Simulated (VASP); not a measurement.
# Where the states of TiAl₃ lie

TiAl₃, tetragonal, space group I4/mmm (No. 139), with a = 3.812 Å and c = 8.561 Å. Computed with PBEsol in VASP (10 × 10 × 10 k-points). The cell was relaxed with PBEsol. Zero is the Fermi level.

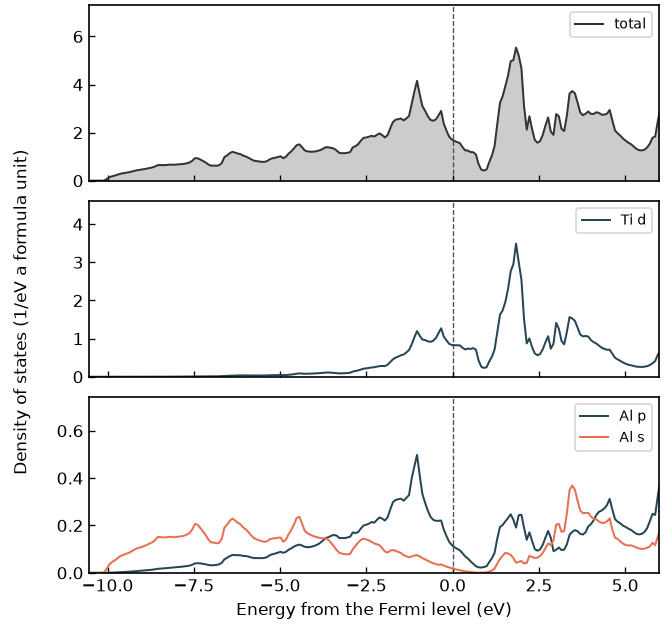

At the Fermi level there are 1.7 states per eV and formula unit. From about −10.0 eV up to zero the filled states follow one another without a break and hold 13 electrons a formula unit. The run's other 8 electrons a formula unit lie deeper. The curves by orbital count only what lies inside spheres round the atoms. The structure is taken as given: this run doesn't tell whether it is the form that the compound takes at room conditions.

Measured cost: 66 s on 4 MPI ranks of AMD EPYC 7571, shared host (VASP, SCF and DOS, PBEsol, TiAl3, 4 atoms, k-mesh 10×10×10, cutoff 400 eV).
